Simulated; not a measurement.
# SiH3SO: geometry relaxation

- system: SiH3SO, multiplicity 2
- method: UKS PBE-D4/def2-SVP

Figures and captions count atoms from 1; the log counts them from 0 in places.

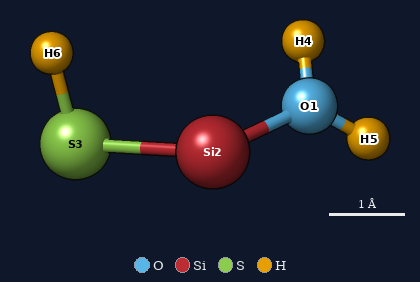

**Figure 1.** The input geometry (ball-and-stick view, seen at a tilt; atoms are numbered from 1 in the order of the input).

The input
```yaml
crystal:
  periodic: [false, false, false]
  atoms:
    - {symbol: O, position_ang: [-0.850170, -0.428609, -1.211764]}
    - {symbol: Si, position_ang: [-0.102667, 0.666582, -0.232914]}
    - {symbol: S, position_ang: [1.218252, -0.172978, 1.229096]}
    - {symbol: H, position_ang: [-1.285284, -1.175026, -0.795084]}
    - {symbol: H, position_ang: [-0.765262, -0.578215, -2.166388]}
    - {symbol: H, position_ang: [0.269208, -0.355416, 2.161926]}
basis:
  gaussian: {orbitals: def2-SVP}
magnetization: {spin_polarized: true, initial_magnetization: 1}
hamiltonian: {xc: pbe, dispersion: d4}
relax: {f_tol: 0.03, max_steps: 250}
```

Machine: 2 threads of Arm Neoverse V1, 23 GiB of memory available, shared host.

Run as:
```bash
dft run in.yaml --threads 2 --pin off --events-out ev --progress --plain --max-ram 4352MiB
```

The program's output
```
Functional definition: PBE
  name "PBE"
  cite "Perdew, Burke & Ernzerhof, Phys. Rev. Lett. 77, 3865 (1996) doi:10.1103/PhysRevLett.77.3865"
  parent pbe
  parameter kappa = 0.804
  parameter beta = 0.06672455060314922
  exchange = pbe_x(kappa = kappa, mu = beta*pi^2/3)
  correlation = pbe_c(beta = beta)
718 factors; their error is unknown
mean field evaluation 1: about -20784.0499 eV, gradient 3.2e1 eV
mean field evaluation 2: about -20778.8198 eV, gradient 5.0e1 eV
mean field evaluation 4: about -20787.9169 eV, gradient 2.4e0 eV
mean field evaluation 8: about -20787.9590 eV, gradient 4.6e-2 eV
mean field evaluation 16: about -20787.9067 eV, gradient 7.5e-5 eV
mean field -20787.90673025 eV, -763.9414817875 hartree, gradient 4.3e-5 eV, S^2 0.756525; 1 other end points of the search recorded, 0 dependent functions left out
the calculation of the forces begins
reference -20787.90675885 eV, -763.9414828384 hartree; 21, 20 occupied and 44, 45 virtual orbitals, 718 factors
relax step   1: F+E_penalty+E_count = -20788.02574869 eV  Δ(F+E_penalty+E_count) = +0.000e0 eV  max|allowed force component| = 6.240e0 eV/Å  Δτ_max = 0.0000 Å  (40 SCF iters, accepted)
these checks for a lower state are left out or cut short: starts, cluster_reference, orbital_swaps, neighbouring_geometries, increment
718 factors; their error is unknown
mean field -20788.76329023 eV, -763.9729597862 hartree, gradient 9.9e-6 eV, S^2 0.755823; 0 other end points of the search recorded, 0 dependent functions left out
the calculation of the forces begins
reference -20788.76331945 eV, -763.9729608598 hartree; 21, 20 occupied and 44, 45 virtual orbitals, 718 factors
relax step   2: F+E_penalty+E_count = -20788.88311642 eV  Δ(F+E_penalty+E_count) = -8.574e-1 eV  max|allowed force component| = 3.390e0 eV/Å  Δτ_max = 0.1944 Å  (34 SCF iters, accepted)
these checks for a lower state are left out or cut short: starts, cluster_reference, orbital_swaps, neighbouring_geometries, increment
718 factors; their error is unknown
mean field evaluation 32: about -20789.2193 eV, gradient 3.8e-1 eV
mean field -20789.17004461 eV, -763.9879077337 hartree, gradient 7.9e-5 eV, S^2 0.755354; 0 other end points of the search recorded, 0 dependent functions left out
the calculation of the forces begins
reference -20789.17007365 eV, -763.9879088009 hartree; 21, 20 occupied and 44, 45 virtual orbitals, 718 factors
relax step   3: F+E_penalty+E_count = -20789.29175948 eV  Δ(F+E_penalty+E_count) = -4.086e-1 eV  max|allowed force component| = 1.473e0 eV/Å  Δτ_max = 0.1944 Å  (31 SCF iters, accepted)
these checks for a lower state are left out or cut short: starts, cluster_reference, orbital_swaps, neighbouring_geometries, increment
718 factors; their error is unknown
mean field -20789.36783894 eV, -763.9951765412 hartree, gradient 2.5e-5 eV, S^2 0.755115; 0 other end points of the search recorded, 0 dependent functions left out
the calculation of the forces begins
reference -20789.36786820 eV, -763.9951776165 hartree; 21, 20 occupied and 44, 45 virtual orbitals, 718 factors
relax step   4: F+E_penalty+E_count = -20789.48916552 eV  Δ(F+E_penalty+E_count) = -1.974e-1 eV  max|allowed force component| = 6.740e-1 eV/Å  Δτ_max = 0.2000 Å  (34 SCF iters, accepted)
these checks for a lower state are left out or cut short: starts, cluster_reference, orbital_swaps, neighbouring_geometries, increment
718 factors; their error is unknown
mean field -20789.45131121 eV, -763.9982440909 hartree, gradient 2.4e-5 eV, S^2 0.755055; 0 other end points of the search recorded, 0 dependent functions left out
the calculation of the forces begins
reference -20789.45134076 eV, -763.9982451766 hartree; 21, 20 occupied and 44, 45 virtual orbitals, 718 factors
relax step   5: F+E_penalty+E_count = -20789.57228389 eV  Δ(F+E_penalty+E_count) = -8.312e-2 eV  max|allowed force component| = 8.756e-1 eV/Å  Δτ_max = 0.2000 Å  (35 SCF iters, accepted)
these checks for a lower state are left out or cut short: starts, cluster_reference, orbital_swaps, neighbouring_geometries, increment
718 factors; their error is unknown
mean field -20789.57097592 eV, -764.0026416879 hartree, gradient 9.0e-5 eV, S^2 0.755078; 0 other end points of the search recorded, 0 dependent functions left out
the calculation of the forces begins
reference -20789.57100515 eV, -764.0026427618 hartree; 21, 20 occupied and 44, 45 virtual orbitals, 718 factors
relax step   6: F+E_penalty+E_count = -20789.69468846 eV  Δ(F+E_penalty+E_count) = -1.224e-1 eV  max|allowed force component| = 2.550e-1 eV/Å  Δτ_max = 0.1995 Å  (34 SCF iters, accepted)
these checks for a lower state are left out or cut short: starts, cluster_reference, orbital_swaps, neighbouring_geometries, increment
718 factors; their error is unknown
mean field evaluation 64: about -20789.6024 eV, gradient 2.4e-5 eV
mean field -20789.60243519 eV, -764.0037977947 hartree, gradient 2.4e-5 eV, S^2 0.755101; 0 other end points of the search recorded, 0 dependent functions left out
the calculation of the forces begins
reference -20789.60246398 eV, -764.0037988528 hartree; 21, 20 occupied and 44, 45 virtual orbitals, 718 factors
relax step   7: F+E_penalty+E_count = -20789.72702059 eV  Δ(F+E_penalty+E_count) = -3.233e-2 eV  max|allowed force component| = 1.380e-1 eV/Å  Δτ_max = 0.1334 Å  (31 SCF iters, accepted)
these checks for a lower state are left out or cut short: starts, cluster_reference, orbital_swaps, neighbouring_geometries, increment
718 factors; their error is unknown
mean field -20789.61027173 eV, -764.0040857822 hartree, gradient 9.0e-5 eV, S^2 0.755126; 0 other end points of the search recorded, 0 dependent functions left out
the calculation of the forces begins
reference -20789.61030035 eV, -764.0040868340 hartree; 21, 20 occupied and 44, 45 virtual orbitals, 718 factors
relax step   8: F+E_penalty+E_count = -20789.73468440 eV  Δ(F+E_penalty+E_count) = -7.664e-3 eV  max|allowed force component| = 1.029e-1 eV/Å  Δτ_max = 0.0554 Å  (28 SCF iters, accepted)
these checks for a lower state are left out or cut short: starts, cluster_reference, orbital_swaps, neighbouring_geometries, increment
718 factors; their error is unknown
mean field -20789.59658801 eV, -764.0035829148 hartree, gradient 1.1e-5 eV, S^2 0.755031; 0 other end points of the search recorded, 0 dependent functions left out
the calculation of the forces begins
reference -20789.59661609 eV, -764.0035839467 hartree; 21, 20 occupied and 44, 45 virtual orbitals, 718 factors
relax step   9: F+E_penalty+E_count = -20789.72295536 eV  Δ(F+E_penalty+E_count) = +1.173e-2 eV  max|allowed force component| = 2.495e-1 eV/Å  Δτ_max = 0.1528 Å  (32 SCF iters, rejected (line search))
these checks for a lower state are left out or cut short: starts, cluster_reference, orbital_swaps, neighbouring_geometries, increment
718 factors; their error is unknown
mean field -20789.61330122 eV, -764.0041971137 hartree, gradient 8.9e-5 eV, S^2 0.755090; 0 other end points of the search recorded, 0 dependent functions left out
the calculation of the forces begins
reference -20789.61332958 eV, -764.0041981561 hartree; 21, 20 occupied and 44, 45 virtual orbitals, 718 factors
relax step  10: F+E_penalty+E_count = -20789.73839160 eV  Δ(F+E_penalty+E_count) = -3.707e-3 eV  max|allowed force component| = 7.406e-2 eV/Å  Δτ_max = 0.0727 Å  (27 SCF iters, accepted)
these checks for a lower state are left out or cut short: starts, cluster_reference, orbital_swaps, neighbouring_geometries, increment
718 factors; their error is unknown
mean field -20789.61355297 eV, -764.0042063653 hartree, gradient 8.4e-5 eV, S^2 0.755094; 0 other end points of the search recorded, 0 dependent functions left out
the calculation of the forces begins
reference -20789.61358134 eV, -764.0042074082 hartree; 21, 20 occupied and 44, 45 virtual orbitals, 718 factors
relax step  11: F+E_penalty+E_count = -20789.73861813 eV  Δ(F+E_penalty+E_count) = -2.265e-4 eV  max|allowed force component| = 2.858e-2 eV/Å  Δτ_max = 0.0074 Å  (30 SCF iters, accepted)
718 factors; their error is unknown
mean field evaluation 96: about -20789.6665 eV, gradient 7.7e-2 eV
```

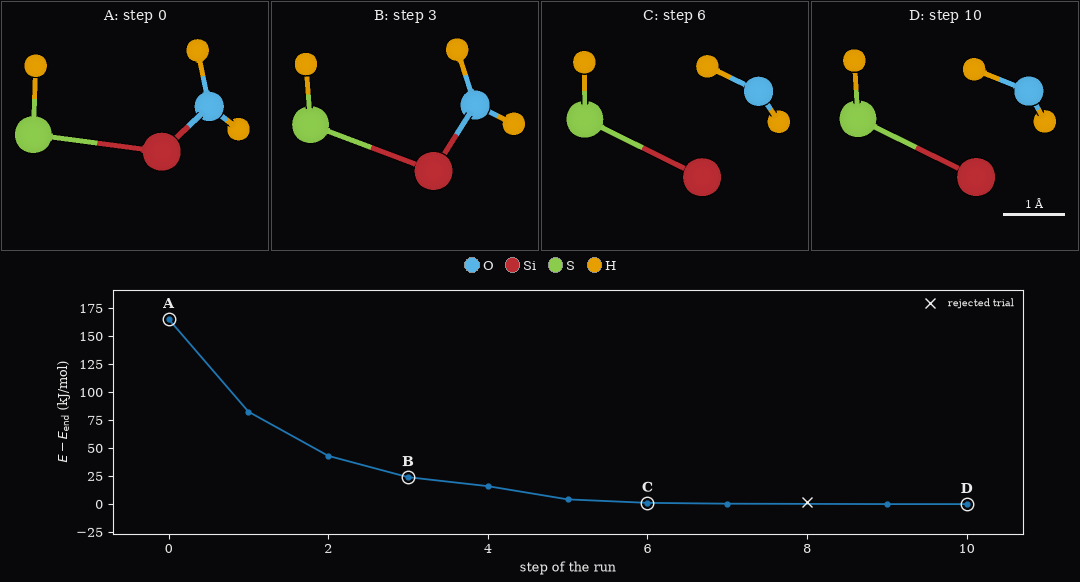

**Figure 2.** Frames of the relaxation (ball-and-stick view, seen at a tilt) above the curves, on which the letters mark them (the first geometry is step 0 here and step 1 in the log).

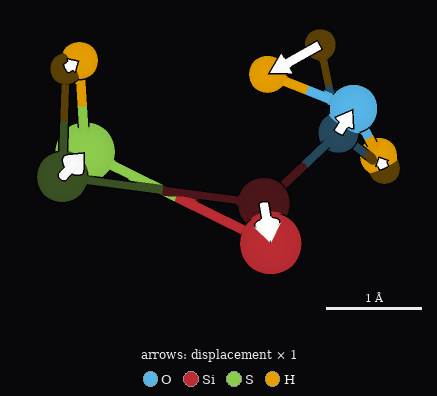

**Figure 3.** Start (faint) and end (solid) with the displacements as white arrows, at true length (ball-and-stick view, seen at a tilt). The two geometries are laid on each other by the best rigid fit. After 10 geometry steps the energy has fallen by 165.3 kJ/mol. The largest force component goes from 6.2 to 0.029 eV/Å. The line search rejected the trial step at point 8 (counted from 0) and went back. H4 moves most after the best rigid fit: 0.64 Å. By element the largest moves are H 0.64 Å, Si 0.49 Å, S 0.47 Å, O 0.31 Å. Among the contacts that change: O1–Si2 1.648 → 2.189 Å, Si2–S3 2.142 → 2.237 Å, O1–H4 0.959 → 0.995 Å, S3–H6 1.343 → 1.371 Å. Among the angles that change: H4–O1–H5 110.3° → 105.1°, Si2–S3–H6 95.3° → 100.3°. (Atoms are counted from 1 in the order of the input.)

```
mean field -20789.61355297 eV, -764.0042063653 hartree, gradient 8.4e-5 eV, S^2 0.755094; 1 other end points of the search recorded, 0 dependent functions left out
the calculation of the forces begins
reference -20789.61358134 eV, -764.0042074082 hartree; 21, 20 occupied and 44, 45 virtual orbitals, 718 factors
Total energy: -20789.73864650 eV, -764.0088034680 hartree
Atom 0 at    -1.148244    -0.480930    -1.156263 Å, force    -0.017367     0.028585     0.000631 eV/Å
Atom 1 at     0.070987     1.121759    -0.298976 Å, force    -0.002030    -0.000225    -0.001456 eV/Å
Atom 2 at     0.947226    -0.481494     0.992470 Å, force    -0.001061    -0.001613     0.000095 eV/Å
Atom 3 at    -0.693317    -1.148616    -0.575310 Å, force     0.012607    -0.018359    -0.007902 eV/Å
Atom 4 at    -0.814006    -0.658510    -2.060103 Å, force     0.007523    -0.010345     0.008790 eV/Å
Atom 5 at     0.121431    -0.395871     2.083053 Å, force     0.000328     0.001958    -0.000158 eV/Å
Dipole moment:    -0.255408    -0.413236    -0.289539 e Å
```

Trajectory as extended XYZ (Å, eV, eV/Å), 11 frames, from step=1 to step=11
```
6
Properties=species:S:1:pos:R:3:forces:R:3 step=1 energy=-20788.02575
O    -0.8502   -0.4286   -1.2118   -2.2193  -3.6313  -2.7844
Si   -0.1027    0.6666   -0.2329    2.3153   6.2396   2.8943
S     1.2183   -0.1730    1.2291    0.8099  -0.8551  -0.0092
H    -1.2853   -1.1750   -0.7951   -0.9137  -1.4654   0.4615
H    -0.7653   -0.5782   -2.1664    0.3247  -0.1374  -1.1302
H     0.2692   -0.3554    2.1619   -0.3169  -0.1504   0.5679
6
Properties=species:S:1:pos:R:3:forces:R:3 step=2 energy=-20788.88312
O    -0.7996   -0.4606   -1.2046   -1.5114  -2.9535  -1.6823
Si   -0.1422    0.8560   -0.2523    1.3922   3.3902   1.8443
S     1.1665   -0.2283    1.1660    0.0745  -0.2741  -0.1719
H    -1.3138   -1.1722   -0.7536    0.0371  -0.1891  -0.1970
H    -0.7247   -0.6350   -2.1731    0.1037   0.0157   0.1093
H     0.2978   -0.4036    2.2025   -0.0961   0.0108   0.0976
6
Properties=species:S:1:pos:R:3:forces:R:3 step=3 energy=-20789.29176
O    -0.7181   -0.5248   -1.1609   -0.9654  -1.4728  -1.1108
Si   -0.1432    1.0486   -0.2263    0.7338   0.7046   0.8536
S     1.1177   -0.3053    1.0785   -0.3440   0.2818   0.1683
H    -1.2919   -1.2032   -0.7111    0.4668   0.3196  -0.3543
H    -0.7372   -0.6518   -2.1455   -0.0823   0.1071   0.5997
H     0.2568   -0.4072    2.1503    0.1910   0.0598  -0.1565
6
Properties=species:S:1:pos:R:3:forces:R:3 step=4 energy=-20789.48917
O    -0.7889   -0.5444   -1.2245    0.0537   0.4360   0.5519
Si   -0.0180    1.0997   -0.1825    0.1812  -0.0027   0.1411
S     1.0675   -0.3397    1.1112   -0.0578   0.0853   0.0857
H    -1.1300   -1.3167   -0.7410    0.0063  -0.2903  -0.0988
H    -0.8830   -0.6062   -2.1790   -0.2125  -0.2494  -0.6740
H     0.2364   -0.3363    2.2008    0.0290   0.0211  -0.0059
6
Properties=species:S:1:pos:R:3:forces:R:3 step=5 energy=-20789.57228
O    -0.9273   -0.4978   -1.2495   -0.3519  -0.7553   0.2856
Si    0.0732    1.0977   -0.1696    0.0697  -0.0255  -0.0590
S     1.0313   -0.3812    1.1591   -0.0393  -0.0190   0.0192
H    -0.9580   -1.3959   -0.8054    0.2133   0.8756  -0.5304
H    -0.9776   -0.6006   -2.2260    0.1217  -0.0637   0.3434
H     0.2424   -0.2659    2.2763   -0.0136  -0.0120  -0.0588
6
Properties=species:S:1:pos:R:3:forces:R:3 step=6 energy=-20789.69469
O    -1.0950   -0.4993   -1.1415   -0.1734  -0.0016  -0.2070
Si    0.1165    1.1078   -0.2757   -0.0489  -0.0887   0.0068
S     0.9924   -0.4040    1.0713    0.0948  -0.0930   0.0467
H    -0.7915   -1.3369   -0.7130    0.1564   0.2550  -0.0458
H    -0.8758   -0.5704   -2.0962   -0.0057  -0.1073   0.1714
H     0.1374   -0.3409    2.1400   -0.0232   0.0356   0.0278
6
Properties=species:S:1:pos:R:3:forces:R:3 step=7 energy=-20789.72702
O    -1.1387   -0.4958   -1.1607   -0.0969   0.1151  -0.0169
Si    0.0970    1.1071   -0.2537   -0.0466   0.0291  -0.1380
S     0.9836   -0.4574    1.0385   -0.0997  -0.0394   0.1341
H    -0.7260   -1.2362   -0.6550    0.1029  -0.0150   0.0496
H    -0.8574   -0.6212   -2.0901    0.0384  -0.0240   0.0106
H     0.1256   -0.3402    2.1060    0.1019  -0.0658  -0.0395
6
Properties=species:S:1:pos:R:3:forces:R:3 step=8 energy=-20789.73468
O    -1.1458   -0.4849   -1.1601   -0.0859   0.0669  -0.0401
Si    0.0818    1.1009   -0.2843   -0.0008   0.1029  -0.0415
S     0.9709   -0.4595    1.0258   -0.0221  -0.0653  -0.0081
H    -0.7148   -1.1931   -0.6220    0.0845  -0.0880   0.0920
H    -0.8350   -0.6353   -2.0763    0.0199  -0.0070  -0.0250
H     0.1270   -0.3718    2.1017    0.0044  -0.0096   0.0228
6
Properties=species:S:1:pos:R:3:forces:R:3 step=9 energy=-20789.72296 accepted=F
O    -1.1470   -0.4741   -1.1354    0.2306  -0.2063  -0.0066
Si    0.0657    1.1562   -0.3117   -0.0787  -0.1162  -0.0529
S     0.9051   -0.5118    0.9331    0.1765   0.0112   0.1631
H    -0.6533   -1.1035   -0.5145   -0.2292   0.2495  -0.2356
H    -0.7890   -0.6867   -2.0267   -0.0897   0.0612   0.1251
H     0.1026   -0.4237    2.0401   -0.0095   0.0006   0.0069
6
Properties=species:S:1:pos:R:3:forces:R:3 step=10 energy=-20789.73839
O    -1.1508   -0.4794   -1.1562    0.0694  -0.0741   0.0469
Si    0.0699    1.1228   -0.3009    0.0046  -0.0190   0.0116
S     0.9440   -0.4859    0.9914   -0.0060   0.0172  -0.0142
H    -0.6866   -1.1455   -0.5749   -0.0574   0.0626  -0.0468
H    -0.8144   -0.6603   -2.0591   -0.0084   0.0126   0.0081
H     0.1220   -0.3955    2.0845   -0.0021   0.0007  -0.0056
6
Properties=species:S:1:pos:R:3:forces:R:3 step=11 energy=-20789.73862
O    -1.1482   -0.4809   -1.1563   -0.0174   0.0286   0.0006
Si    0.0710    1.1218   -0.2990   -0.0020  -0.0002  -0.0015
S     0.9472   -0.4815    0.9925   -0.0011  -0.0016   0.0001
H    -0.6933   -1.1486   -0.5753    0.0126  -0.0184  -0.0079
H    -0.8140   -0.6585   -2.0601    0.0075  -0.0103   0.0088
H     0.1214   -0.3959    2.0831    0.0003   0.0020  -0.0002
```

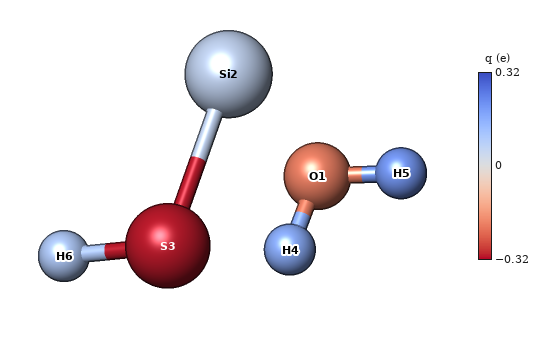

**Figure 4.** Mulliken charges, as the colour of each atom (ball-and-stick view, seen at a tilt; atoms are numbered from 1 in the order of the input). By element: O −0.20, Si +0.06, S −0.31 and H +0.09 to +0.20 e.

Key numbers

| quantity | value |
| --- | --- |
| outcome | converged |
| total energy | −20789.7386 eV |
| mean-field energy | −20789.6136 eV |
| dispersion energy | −0.1251 eV |
| ⟨S²⟩ | 0.755 |
| SCF solution under orbital rotations | stable |
| largest force (length of the vector) at the end | 0.033 eV/Å |
| dipole moment | 2.72 D |
| wall time | 18 s (CPU time 33 s) |
| peak memory | 0.14 GiB |
